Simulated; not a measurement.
# LiMgH (singlet): SPW92, PBE, r2SCAN, PBE0, B3LYP, wB97M-V over vertical spin and charge gaps and displaced geometries, cc-pVTZ, part 2 of 3

Gaussian basis; cc-pVTZ, all electrons in the functionals.

**12. r2SCAN, displaced geometry v1**

Contents of in.yaml:

```yaml
crystal:
  periodic: [false, false, false]
  atoms:
    - {symbol: Li, position_ang: [-0.015433, -0.009008, 2.463673]}
    - {symbol: Mg, position_ang: [-0.016266, -0.025151, -0.337380]}
    - {symbol: H, position_ang: [0.031698, 0.034159, -2.126293]}
basis:
  gaussian: {orbitals: cc-pVTZ}
magnetization: {spin_polarized: true, initial_magnetization: 0}
hamiltonian: {xc: {name: r2SCAN}}
```

The run is started by

```console
> dft run in.yaml --threads 1 --pin off --events-out ev --progress --plain --max-ram 2393MiB
```

Log (excerpt; [...] marks lines left out):

```text
Functional definition: r2SCAN
  name "r2SCAN"
  cite "Furness, Kaplan, Ning, Perdew & Sun, J. Phys. Chem. Lett. 11, 8208 (2020) doi:10.1021/acs.jpclett.0c02405"
  cite "Furness, Kaplan, Ning, Perdew & Sun, J. Phys. Chem. Lett. 11, 9248 (2020) doi:10.1021/acs.jpclett.0c03077"
  parent r2scan
[...]
462 factors; their error is unknown
[...]
mean field -5663.38977507 eV, -208.1257354504 hartree, gradient 7.2e-6 eV, S^2 0.000000; 3 other end points of the search recorded, 0 dependent functions left out
reference -5663.38980996 eV, -208.1257367325 hartree; 8, 8 occupied and 70, 70 virtual orbitals, 462 factors
Total energy: -5663.38980996 eV, -208.1257367325 hartree
```

Run time: 4.4 s. Hardware: 1 thread of AMD EPYC 7B13, shared host.

From the report: ⟨S²⟩ of the determinant 0.000 (pure singlet: 0.00).

From charge 0, singlet: +0.7 kJ/mol.

**13. r2SCAN, displaced geometry v2**

Contents of in.yaml:

```yaml
crystal:
  periodic: [false, false, false]
  atoms:
    - {symbol: Li, position_ang: [0.084376, 0.005225, 2.437031]}
    - {symbol: Mg, position_ang: [-0.080498, 0.013599, -0.341275]}
    - {symbol: H, position_ang: [-0.003878, -0.018825, -2.095756]}
basis:
  gaussian: {orbitals: cc-pVTZ}
magnetization: {spin_polarized: true, initial_magnetization: 0}
hamiltonian: {xc: {name: r2SCAN}}
```

Launched as before.

Log (excerpt; [...] marks lines left out):

```text
Functional definition: r2SCAN
  name "r2SCAN"
  cite "Furness, Kaplan, Ning, Perdew & Sun, J. Phys. Chem. Lett. 11, 8208 (2020) doi:10.1021/acs.jpclett.0c02405"
  cite "Furness, Kaplan, Ning, Perdew & Sun, J. Phys. Chem. Lett. 11, 9248 (2020) doi:10.1021/acs.jpclett.0c03077"
  parent r2scan
[...]
462 factors; their error is unknown
[...]
mean field -5663.39256936 eV, -208.1258381386 hartree, gradient 6.5e-6 eV, S^2 0.000000; 3 other end points of the search recorded, 0 dependent functions left out
reference -5663.39260418 eV, -208.1258394181 hartree; 8, 8 occupied and 70, 70 virtual orbitals, 462 factors
Total energy: -5663.39260418 eV, -208.1258394181 hartree
```

Wall time 4.1 s (1 thread of AMD EPYC 7B13, shared host).

From the report: ⟨S²⟩ of the determinant 0.000 (pure singlet: 0.00).

From charge 0, singlet: +0.4 kJ/mol.

**14. PBE0, charge 0, singlet**

Contents of in.yaml:

```yaml
crystal:
  periodic: [false, false, false]
  atoms:
    - {symbol: Li, position_ang: [0.000000, 0.000000, 2.442033]}
    - {symbol: Mg, position_ang: [0.000000, 0.000000, -0.347867]}
    - {symbol: H, position_ang: [0.000000, 0.000000, -2.094167]}
basis:
  gaussian: {orbitals: cc-pVTZ}
magnetization: {spin_polarized: true, initial_magnetization: 0}
hamiltonian: {xc: {name: PBE0}}
output: {forces: true, orbitals: {seedname: orbitals}}
```

Launched as before.

Log (excerpt; [...] marks lines left out):

```text
Functional definition: PBE0
  name "PBE0"
  cite "Adamo & Barone, J. Chem. Phys. 110, 6158 (1999) doi:10.1063/1.478522"
  cite "Perdew, Burke & Ernzerhof, Phys. Rev. Lett. 77, 3865 (1996) doi:10.1103/PhysRevLett.77.3865"
  parent pbe
[...]
476 factors; their error is unknown
[...]
mean field -5660.96040652 eV, -208.0364578027 hartree, gradient 2.1e-5 eV, S^2 0.000000; 2 other end points of the search recorded, 0 dependent functions left out
[...]
reference -5660.96044224 eV, -208.0364591154 hartree; 8, 8 occupied and 70, 70 virtual orbitals, 476 factors
Total energy: -5660.96044224 eV, -208.0364591154 hartree
Atom 0 at     0.000000     0.000000     2.442033 Å, force     0.000000     0.000000    -0.010483 eV/Å
Atom 1 at     0.000000     0.000000    -0.347867 Å, force    -0.000000    -0.000000     0.023970 eV/Å
Atom 2 at     0.000000     0.000000    -2.094167 Å, force     0.000000     0.000000    -0.013487 eV/Å
Dipole moment:    -0.000000    -0.000000     1.214061 e Å
```

It took 2.1 s on 1 thread of AMD EPYC 7B13, shared host.

From the report: ⟨S²⟩ of the determinant 0.000 (pure singlet: 0.00).

**15. PBE0, charge 0, triplet**

Changes to in.yaml since step 14:

```diff
@@ -8,3 +8,3 @@
   gaussian: {orbitals: cc-pVTZ}
-magnetization: {spin_polarized: true, initial_magnetization: 0}
+magnetization: {spin_polarized: true, initial_magnetization: 2}
 hamiltonian: {xc: {name: PBE0}}
```

Same command.

Log (excerpt; [...] marks lines left out):

```text
Functional definition: PBE0
  name "PBE0"
  cite "Adamo & Barone, J. Chem. Phys. 110, 6158 (1999) doi:10.1063/1.478522"
  cite "Perdew, Burke & Ernzerhof, Phys. Rev. Lett. 77, 3865 (1996) doi:10.1103/PhysRevLett.77.3865"
  parent pbe
[...]
476 factors; their error is unknown
[...]
mean field -5659.32140385 eV, -207.9762255658 hartree, gradient 2.7e-7 eV, S^2 2.003104; 9 other end points of the search recorded, 0 dependent functions left out
[...]
WARN: the results are in doubt because the forces break the atoms' symmetry
Total energy: -5659.32144767 eV, -207.9762271762 hartree
Atom 0 at     0.000000     0.000000     2.442033 Å, force     0.032622    -0.054255    -0.053253 eV/Å
Atom 1 at     0.000000     0.000000    -0.347867 Å, force    -0.084739     0.140934    -0.196082 eV/Å
Atom 2 at     0.000000     0.000000    -2.094167 Å, force     0.052117    -0.086679     0.249334 eV/Å
Dipole moment:    -0.128553     0.213806     0.864829 e Å
In doubt: the forces break the atoms' symmetry
```

It took 13 s on 1 thread of AMD EPYC 7B13, shared host.

From the report: ⟨S²⟩ of the determinant 2.003 (pure triplet: 2.00). Mind the lines of doubt at the end of the log.

From charge 0, singlet: +158.1 kJ/mol.

**16. PBE0, charge 1, doublet**

Changes to in.yaml since step 15:

```diff
@@ -8,3 +8,4 @@
   gaussian: {orbitals: cc-pVTZ}
-magnetization: {spin_polarized: true, initial_magnetization: 2}
+total_charge: 1
+magnetization: {spin_polarized: true, initial_magnetization: 1}
 hamiltonian: {xc: {name: PBE0}}
```

Same command.

Log (excerpt; [...] marks lines left out):

```text
Functional definition: PBE0
  name "PBE0"
  cite "Adamo & Barone, J. Chem. Phys. 110, 6158 (1999) doi:10.1063/1.478522"
  cite "Perdew, Burke & Ernzerhof, Phys. Rev. Lett. 77, 3865 (1996) doi:10.1103/PhysRevLett.77.3865"
  parent pbe
[...]
476 factors; their error is unknown
[...]
mean field -5654.70134523 eV, -207.8064415430 hartree, gradient 8.9e-5 eV, S^2 0.761278; 0 other end points of the search recorded, 0 dependent functions left out
[...]
reference -5654.70138976 eV, -207.8064431794 hartree; 8, 7 occupied and 70, 71 virtual orbitals, 476 factors
Total energy: -5654.70138976 eV, -207.8064431794 hartree
Atom 0 at     0.000000     0.000000     2.442033 Å, force     0.000000     0.000000     0.611851 eV/Å
Atom 1 at     0.000000     0.000000    -0.347867 Å, force    -0.000000    -0.000000    -0.984826 eV/Å
Atom 2 at     0.000000     0.000000    -2.094167 Å, force     0.000000     0.000000     0.372975 eV/Å
Dipole moment:    -0.000000    -0.000000     1.862478 e Å
```

Wall time 1.5 s (1 thread of AMD EPYC 7B13, shared host).

From the report: ⟨S²⟩ of the determinant 0.761 (pure doublet: 0.75).

From charge 0, singlet: +603.9 kJ/mol.

**17. PBE0, displaced geometry v1**

Contents of in.yaml:

```yaml
crystal:
  periodic: [false, false, false]
  atoms:
    - {symbol: Li, position_ang: [-0.015433, -0.009008, 2.463673]}
    - {symbol: Mg, position_ang: [-0.016266, -0.025151, -0.337380]}
    - {symbol: H, position_ang: [0.031698, 0.034159, -2.126293]}
basis:
  gaussian: {orbitals: cc-pVTZ}
magnetization: {spin_polarized: true, initial_magnetization: 0}
hamiltonian: {xc: {name: PBE0}}
output: {orbitals: {seedname: orbitals}}
```

Launched as before.

Log (excerpt; [...] marks lines left out):

```text
Functional definition: PBE0
  name "PBE0"
  cite "Adamo & Barone, J. Chem. Phys. 110, 6158 (1999) doi:10.1063/1.478522"
  cite "Perdew, Burke & Ernzerhof, Phys. Rev. Lett. 77, 3865 (1996) doi:10.1103/PhysRevLett.77.3865"
  parent pbe
[...]
476 factors; their error is unknown
[...]
mean field -5660.95260960 eV, -208.0361712712 hartree, gradient 2.2e-5 eV, S^2 0.000000; 2 other end points of the search recorded, 0 dependent functions left out
reference -5660.95264537 eV, -208.0361725858 hartree; 8, 8 occupied and 70, 70 virtual orbitals, 476 factors
Total energy: -5660.95264537 eV, -208.0361725858 hartree
```

It took 1.8 s on 1 thread of AMD EPYC 7B13, shared host.

From the report: ⟨S²⟩ of the determinant 0.000 (pure singlet: 0.00).

From charge 0, singlet: +0.8 kJ/mol.

Orbitals, density, ELF and potential are computed afterwards from the orbital file.

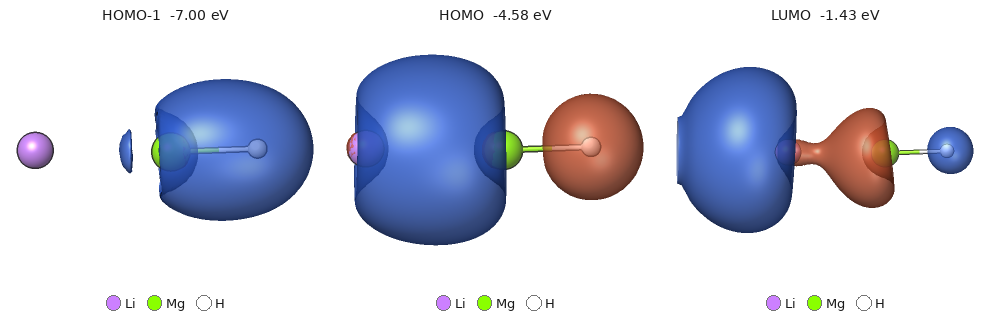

Frontier orbitals at PBE0/cc-pVTZ (alpha spin); each surface holds 70 % of the orbital's density, blue and red mark the sign. The LUMO is diffuse and is cut off by the edge of the grid.

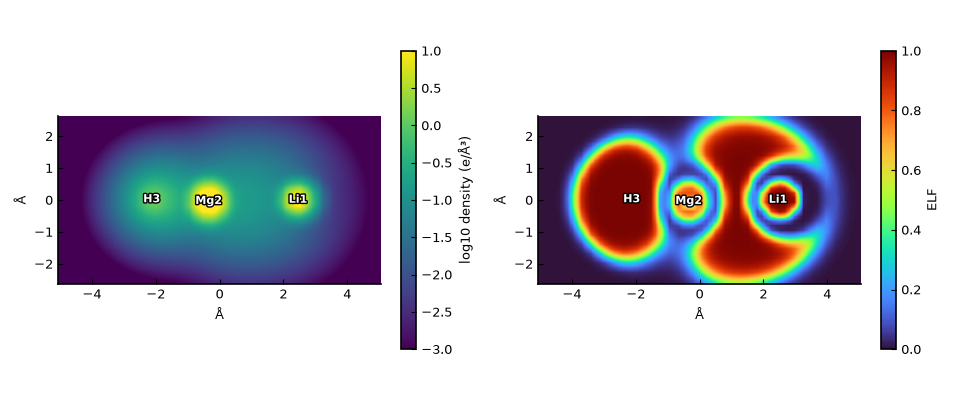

Density (left) and ELF (right) in a plane through or near 3 of the atoms.

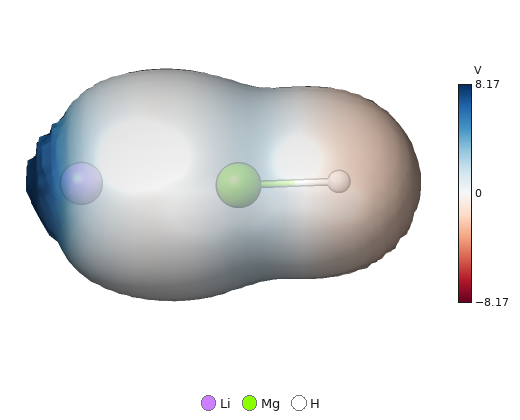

Electrostatic potential on the surface of density 0.002 e/bohr³; red is low, blue high. It runs from -1.83 to 8.17 V.

**18. PBE0, displaced geometry v2**

Contents of in.yaml:

```yaml
crystal:
  periodic: [false, false, false]
  atoms:
    - {symbol: Li, position_ang: [0.084376, 0.005225, 2.437031]}
    - {symbol: Mg, position_ang: [-0.080498, 0.013599, -0.341275]}
    - {symbol: H, position_ang: [-0.003878, -0.018825, -2.095756]}
basis:
  gaussian: {orbitals: cc-pVTZ}
magnetization: {spin_polarized: true, initial_magnetization: 0}
hamiltonian: {xc: {name: PBE0}}
output: {orbitals: {seedname: orbitals}}
```

The command is unchanged.

Log (excerpt; [...] marks lines left out):

```text
Functional definition: PBE0
  name "PBE0"
  cite "Adamo & Barone, J. Chem. Phys. 110, 6158 (1999) doi:10.1063/1.478522"
  cite "Perdew, Burke & Ernzerhof, Phys. Rev. Lett. 77, 3865 (1996) doi:10.1103/PhysRevLett.77.3865"
  parent pbe
[...]
476 factors; their error is unknown
[...]
mean field -5660.95627533 eV, -208.0363059846 hartree, gradient 2.2e-5 eV, S^2 0.000000; 3 other end points of the search recorded, 0 dependent functions left out
reference -5660.95631106 eV, -208.0363072974 hartree; 8, 8 occupied and 70, 70 virtual orbitals, 476 factors
Total energy: -5660.95631106 eV, -208.0363072974 hartree
```

Run time: 2 s. Hardware: 1 thread of AMD EPYC 7B13, shared host.

From the report: ⟨S²⟩ of the determinant 0.000 (pure singlet: 0.00).

From charge 0, singlet: +0.4 kJ/mol.

**19. B3LYP, charge 0, singlet**

Contents of in.yaml:

```yaml
crystal:
  periodic: [false, false, false]
  atoms:
    - {symbol: Li, position_ang: [0.000000, 0.000000, 2.442033]}
    - {symbol: Mg, position_ang: [0.000000, 0.000000, -0.347867]}
    - {symbol: H, position_ang: [0.000000, 0.000000, -2.094167]}
basis:
  gaussian: {orbitals: cc-pVTZ}
magnetization: {spin_polarized: true, initial_magnetization: 0}
hamiltonian: {xc: {name: B3LYP}}
```

The command is unchanged.

Log (excerpt; [...] marks lines left out):

```text
Functional definition: B3LYP
  name "B3LYP"
  cite "Stephens, Devlin, Chabalowski & Frisch, J. Phys. Chem. 98, 11623 (1994) doi:10.1021/j100096a001"
  cite "Becke, Phys. Rev. A 38, 3098 (1988) doi:10.1103/PhysRevA.38.3098"
  cite "Lee, Yang & Parr, Phys. Rev. B 37, 785 (1988) doi:10.1103/PhysRevB.37.785"
  cite "Vosko, Wilk & Nusair, Can. J. Phys. 58, 1200 (1980) doi:10.1139/p80-159"
[...]
462 factors; their error is unknown
[...]
mean field -5665.29737472 eV, -208.1958384444 hartree, gradient 7.6e-5 eV, S^2 0.000000; 2 other end points of the search recorded, 0 dependent functions left out
reference -5665.29759401 eV, -208.1958465032 hartree; 8, 8 occupied and 70, 70 virtual orbitals, 462 factors
Total energy: -5665.29759401 eV, -208.1958465032 hartree
```

Run time: 1.9 s. Hardware: 1 thread of AMD EPYC 7B13, shared host.

From the report: ⟨S²⟩ of the determinant 0.000 (pure singlet: 0.00).

**20. B3LYP, charge 0, triplet**

Changes to in.yaml since step 19:

```diff
@@ -8,3 +8,3 @@
   gaussian: {orbitals: cc-pVTZ}
-magnetization: {spin_polarized: true, initial_magnetization: 0}
+magnetization: {spin_polarized: true, initial_magnetization: 2}
 hamiltonian: {xc: {name: B3LYP}}
```

The command is unchanged.

Log (excerpt; [...] marks lines left out):

```text
Functional definition: B3LYP
  name "B3LYP"
  cite "Stephens, Devlin, Chabalowski & Frisch, J. Phys. Chem. 98, 11623 (1994) doi:10.1021/j100096a001"
  cite "Becke, Phys. Rev. A 38, 3098 (1988) doi:10.1103/PhysRevA.38.3098"
  cite "Lee, Yang & Parr, Phys. Rev. B 37, 785 (1988) doi:10.1103/PhysRevB.37.785"
  cite "Vosko, Wilk & Nusair, Can. J. Phys. 58, 1200 (1980) doi:10.1139/p80-159"
[...]
462 factors; their error is unknown
[...]
mean field -5663.51588091 eV, -208.1303697545 hartree, gradient 2.6e-6 eV, S^2 2.005017; 9 other end points of the search recorded, 0 dependent functions left out
reference -5663.51611087 eV, -208.1303782053 hartree; 9, 7 occupied and 69, 71 virtual orbitals, 462 factors
Total energy: -5663.51611087 eV, -208.1303782053 hartree
```

Run time: 9.5 s. Hardware: 1 thread of AMD EPYC 7B13, shared host.

From the report: ⟨S²⟩ of the determinant 2.005 (pure triplet: 2.00).

From charge 0, singlet: +171.9 kJ/mol.

**21. B3LYP, charge 1, doublet**

Changes to in.yaml since step 20:

```diff
@@ -8,3 +8,4 @@
   gaussian: {orbitals: cc-pVTZ}
-magnetization: {spin_polarized: true, initial_magnetization: 2}
+total_charge: 1
+magnetization: {spin_polarized: true, initial_magnetization: 1}
 hamiltonian: {xc: {name: B3LYP}}
```

The command is unchanged.

Log (excerpt; [...] marks lines left out):

```text
Functional definition: B3LYP
  name "B3LYP"
  cite "Stephens, Devlin, Chabalowski & Frisch, J. Phys. Chem. 98, 11623 (1994) doi:10.1021/j100096a001"
  cite "Becke, Phys. Rev. A 38, 3098 (1988) doi:10.1103/PhysRevA.38.3098"
  cite "Lee, Yang & Parr, Phys. Rev. B 37, 785 (1988) doi:10.1103/PhysRevB.37.785"
  cite "Vosko, Wilk & Nusair, Can. J. Phys. 58, 1200 (1980) doi:10.1139/p80-159"
[...]
462 factors; their error is unknown
[...]
mean field -5658.95513559 eV, -207.9627654554 hartree, gradient 5.9e-6 eV, S^2 0.761281; 0 other end points of the search recorded, 0 dependent functions left out
reference -5658.95538574 eV, -207.9627746483 hartree; 8, 7 occupied and 70, 71 virtual orbitals, 462 factors
Total energy: -5658.95538574 eV, -207.9627746483 hartree
```

Run time: 1.8 s. Hardware: 1 thread of AMD EPYC 7B13, shared host.

From the report: ⟨S²⟩ of the determinant 0.761 (pure doublet: 0.75).

From charge 0, singlet: +611.9 kJ/mol.

**22. B3LYP, displaced geometry v1**

Contents of in.yaml:

```yaml
crystal:
  periodic: [false, false, false]
  atoms:
    - {symbol: Li, position_ang: [-0.015433, -0.009008, 2.463673]}
    - {symbol: Mg, position_ang: [-0.016266, -0.025151, -0.337380]}
    - {symbol: H, position_ang: [0.031698, 0.034159, -2.126293]}
basis:
  gaussian: {orbitals: cc-pVTZ}
magnetization: {spin_polarized: true, initial_magnetization: 0}
hamiltonian: {xc: {name: B3LYP}}
```

The command is unchanged.

Log (excerpt; [...] marks lines left out):

```text
Functional definition: B3LYP
  name "B3LYP"
  cite "Stephens, Devlin, Chabalowski & Frisch, J. Phys. Chem. 98, 11623 (1994) doi:10.1021/j100096a001"
  cite "Becke, Phys. Rev. A 38, 3098 (1988) doi:10.1103/PhysRevA.38.3098"
  cite "Lee, Yang & Parr, Phys. Rev. B 37, 785 (1988) doi:10.1103/PhysRevB.37.785"
  cite "Vosko, Wilk & Nusair, Can. J. Phys. 58, 1200 (1980) doi:10.1139/p80-159"
[...]
462 factors; their error is unknown
[...]
mean field -5665.28780266 eV, -208.1954866776 hartree, gradient 2.7e-5 eV, S^2 0.000000; 2 other end points of the search recorded, 0 dependent functions left out
reference -5665.28802248 eV, -208.1954947560 hartree; 8, 8 occupied and 70, 70 virtual orbitals, 462 factors
Total energy: -5665.28802248 eV, -208.1954947560 hartree
```

It took 1.9 s on 1 thread of AMD EPYC 7B13, shared host.

From the report: ⟨S²⟩ of the determinant 0.000 (pure singlet: 0.00).

From charge 0, singlet: +0.9 kJ/mol.

[end of part 2 of 3]
